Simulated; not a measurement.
## K_i (4-fold void) (0) in a 56-atom cell of K4BeP2 (R-3m)

Wanted: the geometry of K_i (4-fold void) at charge 0 in K4BeP2 (R-3m), and the states that it brings. We take a cell of 56 host atoms with 1 K put in.

Program: an electronic-structure code. Level of theory: plane-wave PAW DFT, PBEsol; relaxation and single points of a defect supercell. Results are calculated unless marked as measured.

## 1. The starting structure

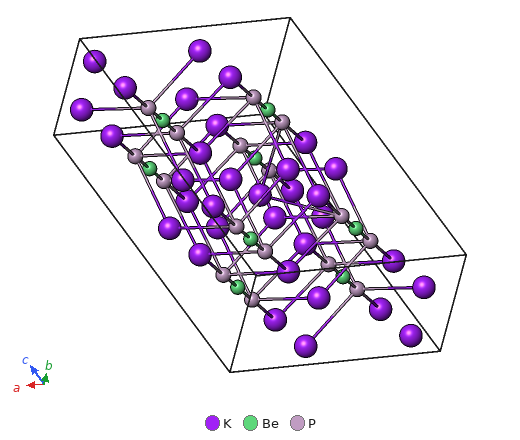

The cell as given, slightly off an axis (potassium purple, beryllium green, phosphorus pink). Bonds to atoms that aren't drawn are left out.

The cell holds 57 atoms: 33 K, 8 Be and 16 P. Its edges and angles: a = 17.836 Å, b = 17.836 Å, c = 17.836 Å, α = 36.0°, β = 36.0°, γ = 36.0°. It derives from K4BeP2 (space group R-3m). Nearest the centre at fractional (0.220, 0.280, 0.250): K57 at 0.00 Å, K31 at 3.08 Å, K18 at 3.08 Å, K2 at 3.09 Å, K1 at 3.09 Å, K10 at 3.37 Å, K11 at 3.37 Å, P34 at 3.62 Å.

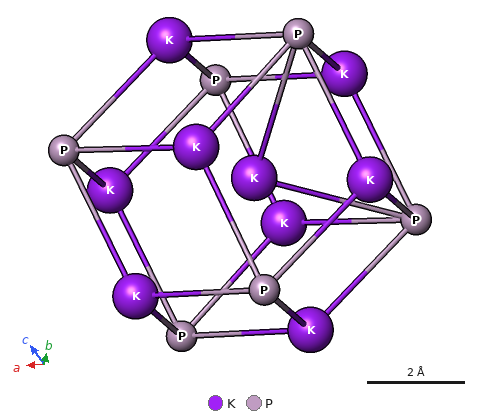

The atoms within 5 Å of the centre.

Coordinates:

```xyz
57
Lattice="5.5087 3.1805 16.6627 -5.5087 3.1805 16.6627 0.0000 -6.3609 16.6627" Properties=species:S:1:pos:R:3 pbc="T T T"
K     0.0000    0.0000   15.5678
K     0.0000    0.0000    9.4262
K     0.0000    0.0000   19.7791
K     0.0000    0.0000    5.2149
Be    0.0000    0.0000    0.0000
P     0.0000    0.0000   23.0056
P     0.0000    0.0000    1.9884
K     0.0000   -3.1805   23.8991
K     0.0000   -3.1805   17.7575
K     0.0000   -3.1805   28.1104
K     0.0000   -3.1805   13.5462
Be    0.0000   -3.1805    8.3313
P     0.0000   -3.1805   31.3369
P     0.0000   -3.1805   10.3197
K    -2.7544    1.5902   23.8991
K    -2.7544    1.5902   17.7575
K    -2.7544    1.5902   28.1104
K    -2.7544    1.5902   13.5462
Be   -2.7544    1.5902    8.3313
P    -2.7544    1.5902   31.3369
P    -2.7544    1.5902   10.3197
K    -2.7544   -1.5902   32.2304
K    -2.7544   -1.5902   26.0889
K    -2.7544   -1.5902   36.4417
K    -2.7544   -1.5902   21.8775
Be   -2.7544   -1.5902   16.6627
P    -2.7544   -1.5902   39.6683
P    -2.7544   -1.5902   18.6510
K     2.7544    1.5902   23.8991
K     2.7544    1.5902   17.7575
K     2.7544    1.5902   28.1104
K     2.7544    1.5902   13.5462
Be    2.7544    1.5902    8.3313
P     2.7544    1.5902   31.3369
P     2.7544    1.5902   10.3197
K     2.7544   -1.5902   32.2304
K     2.7544   -1.5902   26.0889
K     2.7544   -1.5902   36.4417
K     2.7544   -1.5902   21.8775
Be    2.7544   -1.5902   16.6627
P     2.7544   -1.5902   39.6683
P     2.7544   -1.5902   18.6510
K     0.0000    3.1805   32.2304
K     0.0000    3.1805   26.0889
K     0.0000    3.1805   36.4417
K     0.0000    3.1805   21.8775
Be    0.0000    3.1805   16.6627
P     0.0000    3.1805   39.6683
P     0.0000    3.1805   18.6510
K     0.0000    0.0000   40.5617
K     0.0000    0.0000   34.4202
K     0.0000    0.0000   44.7731
K     0.0000    0.0000   30.2089
Be    0.0000    0.0000   24.9940
P     0.0000    0.0000   47.9996
P     0.0000    0.0000   26.9823
K    -0.3346    0.0000   12.4970
```

Known beforehand: the electronic dielectric constant, (4.12, 4.12, 5.00), and the static one, (7.22, 7.22, 11.03), computed on the host (DFPT, PBEsol).

The cell's shortest repeat is 11.0 Å.

Spin is on, and the cell's moment is fixed at 1 μB.

## 2. Geometry, PBEsol

The atoms start from small random displacements, which break the site symmetry. Forces are taken at the zone centre alone. The electron count is odd, so at least one spin is unpaired; this run locks the moment at 1 μB.

q0_M1.relax/input.yaml

```yaml
crystal:
  lattice:
    - [2.75436286, 1.59023216, 8.3313251]
    - [-2.75436286, 1.59023216, 8.3313251]
    - [0.0, -3.18046426, 8.33132511]
  atoms:
    - { symbol: K, position: [0.62286091, 0.62286091, 0.62286091] }
    - { symbol: K, position: [0.37713909, 0.37713909, 0.37713909] }
    - { symbol: K, position: [0.79135407, 0.79135407, 0.79135407] }
    - { symbol: K, position: [0.20864593, 0.20864593, 0.20864593] }
    - { symbol: Be, position: [0.0, 0.0, 0.0] }
    - { symbol: P, position: [0.92044641, 0.92044641, 0.92044641] }
    - { symbol: P, position: [0.07955359, 0.07955359, 0.07955359] }
  supercell: [2, 2, 2]
  defects:
    - { interstitial: { symbol: K, position: [0.219634, 0.280366, 0.25] } }
basis:
  ecutwfc: 420
  xc_grid: 2
hamiltonian:
  xc: pbesol
kpoints:
  mp_grid: { grid: [1, 1, 1] }
magnetization:
  spin_polarized: true
  initial_magnetization: 1
  spin_locking: { lock_magnetization: hard }
scf:
  occupations: { method: fixed }
  max_iter: 60
output:
  forces: true
  charged_corrections: { epsilon: [4.12, 4.12, 5.0], static_epsilon: [7.22, 7.22, 11.03] }
relax:
  f_tol: 0.02
  max_steps: 80
  random_displacement: { seed: 6533 }
checkpoint:
  write: "../q0_M1.relax.run"
  compress: false
  write_wavefunctions: true
  write_every: 100000
```

Launch:

```sh
> dft run input.yaml --threads 4 --pin off --max-ram 6594MiB --backend cpu --events-out ev --progress --plain --runs-dir out
```

Numbers of over 12 decimals in the logs are rounded to 6 here.

Log:

```text
[... repeated set-up lines and file paths are left out, and long positions are rounded to six places ...]
basis.fft_grid_basis auto: the FFT boxes are laid along the combinations [[1, 0, -1], [0, 1, -1], [0, 0, 1]] of the cell's own vectors, 11.017, 11.017 and 17.836 Å long. The dense box has 75×75×120 points. [...]
Engine: dft, aarch64-unknown-linux-gnu
Pseudopotentials: kind: paw
Pseudopotential: K, paw, valence charge 9, recommended cutoff 420 eV (normal), K.paw
Pseudopotential: Be, paw, valence charge 2, recommended cutoff 420 eV (normal), Be.paw
Pseudopotential: P, paw, valence charge 5, recommended cutoff 420 eV (normal), P.paw
Functional definition: PBEsol
  exchange = pbesol_x
  correlation = pbesol_c
Crystal: 57 atoms, lattice volume = 1751.608 Å³
Basis set: ecut = 420 eV, 34279 PW (Γ), FFT grids on a1−a3, a2−a3, a3, exchange–correlation on 150×150×240 points (8 copies of the dense FFT grid, shifted against one another)
Bands: 254, of which v1, the nominal top of the filled ones, is band 197 counted from 1 (196 counted from 0)
Symmetry: 1 space group operations
k-points: 1
Non-local potential: K, projectors of the file, l = 0: 3, l = 1: 2, l = 2: 2
Non-local potential: Be, projectors of the file, l = 0: 2, l = 1: 2, l = 2: 1
Non-local potential: P, projectors of the file, l = 0: 2, l = 1: 2, l = 2: 2
PAW form: soft (Blöchl's): semilocal exchange-correlation on the pseudo side does not see the compensation charge
PAW frozen core: K, regenerated for the run's functional, and the local potential with it (the file was generated under x = pbe(κ = 0.804, μ = 0.219515), c = pbe(β = 0.066725))
PAW frozen core: Be, regenerated for the run's functional, and the local potential with it (the file was generated under x = pbe(κ = 0.804, μ = 0.219515), c = pbe(β = 0.066725))
PAW frozen core: P, regenerated for the run's functional, and the local potential with it (the file was generated under x = pbe(κ = 0.804, μ = 0.219515), c = pbe(β = 0.066725))
PAW one-centre angular grid: K, 110 points (default); XC on 64 Gauss nodes
PAW one-centre angular grid: Be, 110 points (default); XC on 64 Gauss nodes
PAW one-centre angular grid: P, 110 points (default); XC on 64 Gauss nodes
Initial density: superposition of atomic densities (chi_scale 0.1, normalization cell, long waves kept (reshape's long-wave potential 0.15 eV rms))
Starting moments: Σ|m| = 1 μB on 57 of 57 sites
Initial wavefunctions: pseudopotential atomic-orbital guess
Functional: x = pbesol(κ = 0.804, μ = 0.123457), c = pbesol(β = 0.046)
SCF iter   1: F=—  HF=-62615.084177 eV  |F-HF|=—  |Δ(HF+E_count)|=         —  Δρ=1.09e-2 (↑1.03e-2 ↓1.09e-2)  dr2=2.08e1  dr2_m=4.91e-3  M=1.000 μB ∫|m|=1.002 μB  β_m=0.30  ethr=3.10e-3  ⟨swp⟩=7.0  Hψ=1574  notcnv=0  defer=106
preconditioner: auto → Resta (q_TF=auto, 2.127 Å⁻¹)  ε∞=2.4  [insulator: Δε(μ)=0.602 eV  Ē_g=13.528 eV  n_scr=286 (ndim 8)  ℏωp=15.9 eV  f_vac=0.000  ε∞_Penn≈2.4]
spin=Collinear: Resta preconditioning applied to the charge; magnetization (m = ρ↑ − ρ↓) channel mixes plain (no charge-response kernel on spin).
SCF iter   2: F=—  HF=-62611.341103 eV  |F-HF|=—  |Δ(HF+E_count)|=    3.74e0  Δρ=7.31e-3 (↑6.89e-3 ↓7.31e-3)  dr2=7.61e0  dr2_m=2.49e-3  M=1.000 μB ∫|m|=1.010 μB  β_m=0.52  ethr=3.10e-3  ⟨swp⟩=3.0  Hψ=604  notcnv=0  defer=109
SCF iter   3: F=—  HF=-62609.798184 eV  |F-HF|=—  |Δ(HF+E_count)|=    1.54e0  Δρ=2.47e-3 (↑2.40e-3 ↓2.47e-3)  dr2=9.18e-1  dr2_m=3.03e-4  M=1.000 μB ∫|m|=1.060 μB  β_m=0.59  ethr=1.94e-3  ⟨swp⟩=3.5  Hψ=539  notcnv=0  defer=110
SCF iter   4: F=—  HF=-62609.832343 eV  |F-HF|=—  |Δ(HF+E_count)|=   3.42e-2  Δρ=1.11e-3 (↑1.09e-3 ↓1.11e-3)  dr2=5.36e-1  dr2_m=1.01e-4  M=1.000 μB ∫|m|=1.086 μB  β_m=0.55  ethr=2.33e-4  ⟨swp⟩=4.5  Hψ=657  notcnv=0  defer=110
SCF iter   5: F=—  HF=-62609.807471 eV  |F-HF|=—  |Δ(HF+E_count)|=   2.49e-2  Δρ=3.70e-4 (↑3.63e-4 ↓3.70e-4)  dr2=2.42e-2  dr2_m=1.10e-5  M=1.000 μB ∫|m|=1.106 μB  β_m=0.60  ethr=1.36e-4  ⟨swp⟩=5.5  Hψ=523  notcnv=0  defer=110
SCF iter   6: F=—  HF=-62609.816341 eV  |F-HF|=—  |Δ(HF+E_count)|=   8.87e-3  Δρ=1.74e-4 (↑1.74e-4 ↓1.68e-4)  dr2=4.07e-3  dr2_m=2.99e-6  M=1.000 μB ∫|m|=1.115 μB  β_m=0.71  ethr=6.16e-6  ⟨swp⟩=4.0  Hψ=677  notcnv=0  defer=111
SCF iter   7: F=—  HF=-62609.820826 eV  |F-HF|=—  |Δ(HF+E_count)|=   4.48e-3  Δρ=5.26e-5 (↑5.26e-5 ↓5.03e-5)  dr2=5.84e-4  dr2_m=4.83e-7  M=1.000 μB ∫|m|=1.118 μB  β_m=0.75  ethr=1.04e-6  ⟨swp⟩=4.0  Hψ=705  notcnv=0  defer=111
SCF iter   8: F=—  HF=-62609.821152 eV  |F-HF|=—  |Δ(HF+E_count)|=   3.26e-4  Δρ=2.62e-5 (↑2.62e-5 ↓2.48e-5)  dr2=2.64e-4  dr2_m=1.53e-7  M=1.000 μB ∫|m|=1.119 μB  β_m=0.69  ethr=1.49e-7  ⟨swp⟩=4.0  Hψ=871  notcnv=0  defer=111
SCF iter   9: F=—  HF=-62609.821185 eV  |F-HF|=—  |Δ(HF+E_count)|=   3.34e-5  Δρ=1.03e-5 (↑1.03e-5 ↓9.18e-6)  dr2=1.91e-5  dr2_m=2.59e-8  M=1.000 μB ∫|m|=1.119 μB  β_m=0.75  ethr=6.73e-8  ⟨swp⟩=2.5  Hψ=500  notcnv=0  defer=111
SCF iter  10: F=-62609.821204 eV  HF=-62609.821204 eV  |F-HF|=2.12e-7  |Δ(HF+E_count)|=   1.91e-5  Δρ=4.12e-6 (↑4.12e-6 ↓3.85e-6)  dr2=3.22e-6  dr2_m=3.12e-9  M=1.000 μB ∫|m|=1.119 μB  ethr=2.54e-9  ⟨swp⟩=6.0  Hψ=1394  notcnv=0
SCF 1 converged in 10 iterations: F = -62609.821204 eV  dr2 = 3.22e-6
  greatest PAW one-centre occupation: 0.987 electrons in one spin orbital (limit 2), on the K atom at site 56 (counted from 0), in its partial waves of l = 0
relax step   1: F+E_penalty+E_count = -62609.82120419 eV  Δ(F+E_penalty+E_count) = +0.000e0 eV  max|allowed force component| = 1.927e0 eV/Å  Δτ_max = 0.0000 Å  (10 SCF iters, dr2 threshold 1.00e-5 eV, accepted)
[... the SCF cycles and remarks between the steps are left out from here to the last step ...]
relax step   2: F+E_penalty+E_count = -62610.85391990 eV  Δ(F+E_penalty+E_count) = -1.033e0 eV  max|allowed force component| = 9.178e-1 eV/Å  Δτ_max = 0.1955 Å  (6 SCF iters, dr2 threshold 1.00e-4 eV, accepted)
relax step   3: F+E_penalty+E_count = -62611.14383477 eV  Δ(F+E_penalty+E_count) = -2.899e-1 eV  max|allowed force component| = 3.251e-1 eV/Å  Δτ_max = 0.2000 Å  (6 SCF iters, dr2 threshold 5.26e-5 eV, accepted)
relax step   4: F+E_penalty+E_count = -62611.18593990 eV  Δ(F+E_penalty+E_count) = -4.211e-2 eV  max|allowed force component| = 4.293e-2 eV/Å  Δτ_max = 0.1027 Å  (6 SCF iters, dr2 threshold 1.33e-5 eV, accepted)
SCF iter   1: F=—  HF=-62611.187560 eV  |F-HF|=—  |Δ(HF+E_count)|=         —  Δρ=1.45e-4 (↑1.39e-4 ↓1.45e-4)  dr2=2.38e-3  dr2_m=9.59e-7  M=1.000 μB ∫|m|=1.114 μB  β_m=0.30  ethr=7.63e-6  ⟨swp⟩=7.0  Hψ=1215  notcnv=0  defer=110
SCF iter   2: F=—  HF=-62611.187169 eV  |F-HF|=—  |Δ(HF+E_count)|=   3.91e-4  Δρ=9.43e-5 (↑9.05e-5 ↓9.43e-5)  dr2=7.03e-4  dr2_m=6.46e-7  M=1.000 μB ∫|m|=1.114 μB  β_m=0.47  ethr=6.05e-7  ⟨swp⟩=2.0  Hψ=605  notcnv=0  defer=110
SCF iter   3: F=—  HF=-62611.187082 eV  |F-HF|=—  |Δ(HF+E_count)|=   8.72e-5  Δρ=3.39e-5 (↑3.32e-5 ↓3.39e-5)  dr2=1.19e-4  dr2_m=1.56e-7  M=1.000 μB ∫|m|=1.114 μB  β_m=0.52  ethr=1.79e-7  ⟨swp⟩=2.0  Hψ=711  notcnv=0  defer=110
SCF iter   4: F=—  HF=-62611.187085 eV  |F-HF|=—  |Δ(HF+E_count)|=   2.37e-6  Δρ=1.34e-5 (↑1.34e-5 ↓1.32e-5)  dr2=2.95e-5  dr2_m=5.46e-8  M=1.000 μB ∫|m|=1.114 μB  β_m=0.53  ethr=3.04e-8  ⟨swp⟩=2.0  Hψ=499  notcnv=0  defer=110
SCF iter   5: F=—  HF=-62611.188358 eV  |F-HF|=—  |Δ(HF+E_count)|=   1.27e-3  Δρ=4.16e-6 (↑4.16e-6 ↓3.89e-6)  dr2=1.98e-6  dr2_m=1.24e-8  M=1.000 μB ∫|m|=1.114 μB  β_m=0.60  ethr=7.52e-9  ⟨swp⟩=3.0  Hψ=501  notcnv=0  defer=110
SCF iter   6: F=—  HF=-62611.188359 eV  |F-HF|=—  |Δ(HF+E_count)|=   7.06e-7  Δρ=1.62e-6 (↑1.62e-6 ↓1.44e-6)  dr2=4.15e-7  dr2_m=2.87e-9  M=1.000 μB ∫|m|=1.114 μB  β_m=0.73  ethr=5.03e-10  ⟨swp⟩=3.0  Hψ=623  notcnv=0  defer=110
SCF iter   7: F=—  HF=-62611.188359 eV  |F-HF|=—  |Δ(HF+E_count)|=   2.06e-7  Δρ=6.84e-7 (↑6.84e-7 ↓5.88e-7)  dr2=1.32e-7  dr2_m=3.90e-10  M=1.000 μB ∫|m|=1.114 μB  β_m=0.72  ethr=2.54e-11  ⟨swp⟩=5.0  Hψ=1350  notcnv=0
SCF iter   8: F=-62611.188359 eV  HF=-62611.188359 eV  |F-HF|=3.81e-9  |Δ(HF+E_count)|=   2.30e-8  Δρ=2.62e-7 (↑2.62e-7 ↓2.38e-7)  dr2=1.78e-8  dr2_m=2.53e-11  M=1.000 μB ∫|m|=1.114 μB  ethr=2.54e-11  ⟨swp⟩=4.0  Hψ=1180  notcnv=0
SCF 5 converged in 8 iterations: F = -62611.188359 eV  dr2 = 1.78e-8
relax step   5: F+E_penalty+E_count = -62611.18835932 eV  Δ(F+E_penalty+E_count) = -2.419e-3 eV  max|allowed force component| = 4.025e-3 eV/Å  Δτ_max = 0.0250 Å  (8 SCF iters, accepted)
NSCF: frozen V_eff on 1 k-points
the band table was solved once a step of the walk had ended and its energy, with any forces and stress, was formed, with the checks that follow a solve (2605 applications of the Hamiltonian). They found nothing against the state; [...]
SCF converged after 8 iterations
Stability checked in part: among states of this total moment the steps that led to this state did not find it unstable. No probe was made; neither looks for a lower state of another moment (fixed_total_moment; see scf.lower_state_search)
Magnetization: 1.0000 μB (197.0000 up, 196.0000 down)
Absolute magnetization: 1.1175 μB (∫|ρ↑−ρ↓|, with the PAW one-centre terms)
Spin contamination: 0.0018 ħ² per cell (⟨S²⟩ above its minimum at these occupations)
Per-site moments (μB) at R_I (Å): [(0.0062215, 1.322273), (0.00623872, 1.323169), (0.00397344, 1.299668), [... 54 left out ...]
Free energy (F): -62611.188359 eV
Harris-Foulkes:  -62611.188359 eV  (|F-HF|=3.81e-9)
Internal energy: -62611.188359 eV  (E = F + TS)
E sigma→0 (E₀):  -62611.188359 eV
Fermi energy:    4.653785 (↑ 4.653785, ↓ 3.623832) eV
--- Per-component energies (eV) ---
  E_band       = -3654.550039
  E_kinetic    = 9637.289837
  E_local      = -21563.009989  (includes V_loc(G=0)·N_el)
  E_nonlocal   = 1039.418967
  E_hartree    = 7429.699748
  E_xc         = -5525.461422
  E_vxc        = -6522.737077  (∫ρ·V_xc dr)
  E_paw        = -34464.655672  (= ΣΔE_a)
  E_vpaw       = -1104.909882  (= ΣTr[D̂ρ^β])
  E_aug_tail   = -0.000065  (compensation charges beyond the density's cutoff)
  E_ewald      = -19168.843760
  E_core_change = 4.373998  (= ΣΔE_core)
  E_smearing   = -0.000000  (= −TS)
  E_closure    = -0.000000  (closes the sum)
  Σ components = -62611.188359   (vs F -62611.188359, Δ=0.00e0)
--- Forces (eV/Å), atoms counted from 1 ---
  atom   1  K     -0.00007771     0.00003855     0.00076553
  atom   2  K      0.00010946    -0.00044599    -0.00127562
  [... 7 atoms left out ...]
  atom  10  K      0.00035409    -0.00162425    -0.00081838
  atom  11  K     -0.00010399     0.00139294     0.00082771
  [... 6 atoms left out ...]
  atom  18  K      0.00107297     0.00001836     0.00127462
  [... 2 atoms left out ...]
  atom  21  P     -0.00065765     0.00015365     0.00132649
  [... 9 atoms left out ...]
  atom  31  K      0.00031381     0.00026491    -0.00054831
  atom  32  K     -0.00183288    -0.00097009     0.00124903
  [... 1 atom left out ...]
  atom  34  P     -0.00179097    -0.00075109     0.00091054
  [... 22 atoms left out ...]
  atom  57  K     -0.00018950    -0.00087070    -0.00142835
  max |Σ_I F_I| component: 2.37e-5 eV/Å
--- Band table (eV) ---
  k-point 0 ↑: bands = ["-27.3927", "-26.7486", "-26.7475", "-26.6201", [... 246 left out ...] "8.4026", "8.4027", "8.4318", "8.4940"]
  k-point 0 ↓: bands = ["-27.3898", "-26.7457", "-26.7445", "-26.6167", [... 246 left out ...] "8.4519", "8.4521", "8.4770", "8.5342"]
--- Relaxed structure (5 steps of the walk, 5 accepted, 0 SCFs on fresh bases) ---
  F+E_penalty+E_count = -62611.18835932 eV   max|allowed force component| = 4.025e-3 eV/Å
  atoms:
    - { symbol: K, position: [0.319004, 0.320684, 0.321104] }
    - { symbol: K, position: [0.178265, 0.180422, 0.180389] }
    [... 7 atoms left out ...]
    - { symbol: K, position: [0.400426, 0.402751, 0.877977] }
    - { symbol: K, position: [0.096694, 0.098489, 0.623060] }
    [... 6 atoms left out ...]
    - { symbol: K, position: [0.096470, 0.623017, 0.098655] }
    [... 2 atoms left out ...]
    - { symbol: P, position: [0.046326, 0.530309, 0.048099] }
    [... 9 atoms left out ...]
    - { symbol: K, position: [0.876344, 0.402444, 0.402292] }
    - { symbol: K, position: [0.621397, 0.098232, 0.098539] }
    [... 1 atom left out ...]
    - { symbol: P, position: [0.969260, 0.452547, 0.452687] }
    [... 22 atoms left out ...]
    - { symbol: K, position: [0.249150, 0.250666, 0.250364] }
```

Elapsed: 85 s, on 4 threads of Arm Neoverse V2, shared host; peak memory 2.7 GiB; 5.6 min of CPU time.

Relaxation path:

| step | energy less that of the first step (eV) | largest force component (eV/Å) |
| --- | --- | --- |
| 1 | 0.0000 | 1.9272 |
| 2 | -1.0327 | 0.9178 |
| 3 | -1.3226 | 0.3251 |
| 4 | -1.3647 | 0.0429 |
| 5 | -1.3672 | 0.0040 |

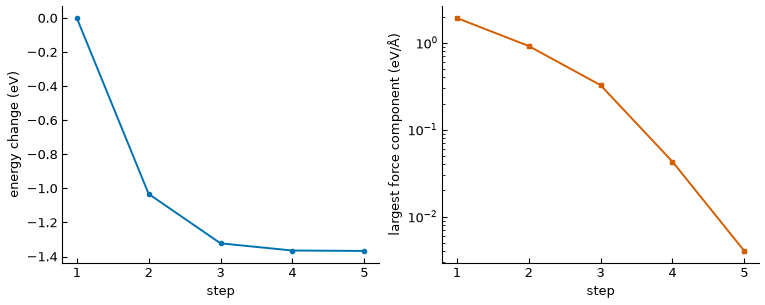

Energy and largest force along the relaxation.

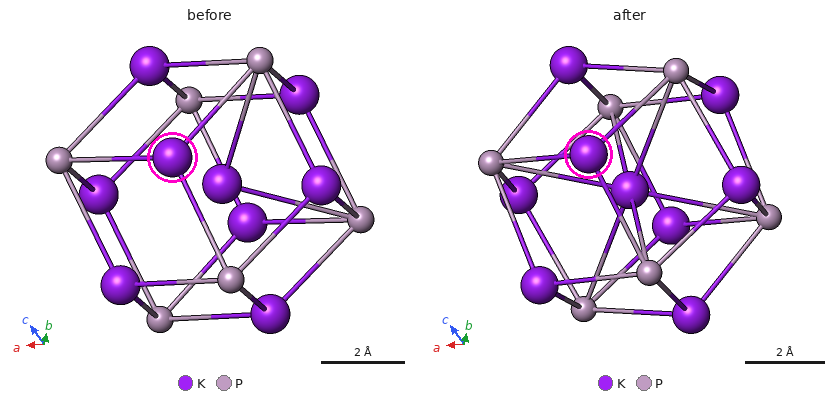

Before and after: the atoms that start within 5 Å of the centre. K1, which moves most, is ringed if it is among them.

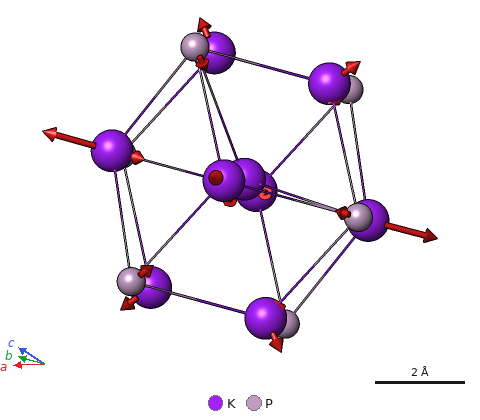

Displacements in the relaxation from the typed sites near the centre, exaggerated, the mean shift taken out; the longest in the cell stands for 0.45 Å.

The atoms that moved most (Å, from the sites as typed, ahead of the random displacement, the mean shift of all atoms taken out):

```
atom      dx      dy      dz  length
  K1  -0.006  -0.001   0.446   0.446
  K2  -0.008   0.000  -0.439   0.439
 K57   0.330   0.004   0.008   0.330
 K18  -0.143   0.078   0.091   0.186
 K31  -0.140  -0.075  -0.094   0.185
 K10  -0.009   0.157  -0.093   0.183
 K11  -0.006  -0.155   0.093   0.181
 K32   0.131   0.079   0.091   0.178
```

The largest force component ends at 0.0040 eV/Å, within the tolerance of 0.02 eV/Å. The energy fell by 1.37 eV, counted from the randomly displaced start.

Neighbours of K57 at the end:

```csv
atom,distance (Å)
K1,3.509
K2,3.518
K32,3.523
K18,3.524
K10,3.526
K11,3.527
K17,3.527
K31,3.530
```

(Continued in part 2 of 2.)

[Logs are printed without paths, hosts, clocks, repeated set-up lines and the standing remarks that a program may print on its own settings, such as how far it seeks lower states.]

[Hosts, paths, dates, database ids (printed as entryN), source tags and the programs' standing remarks are cut or masked in the printed files.]

[A defect's name tells the site on which it was built; relaxed atoms can leave that site.]

[For some hosts the program warned that the k-mesh of the response run may be too coarse for force constants and the static dielectric constant; such warnings are not shown here.]
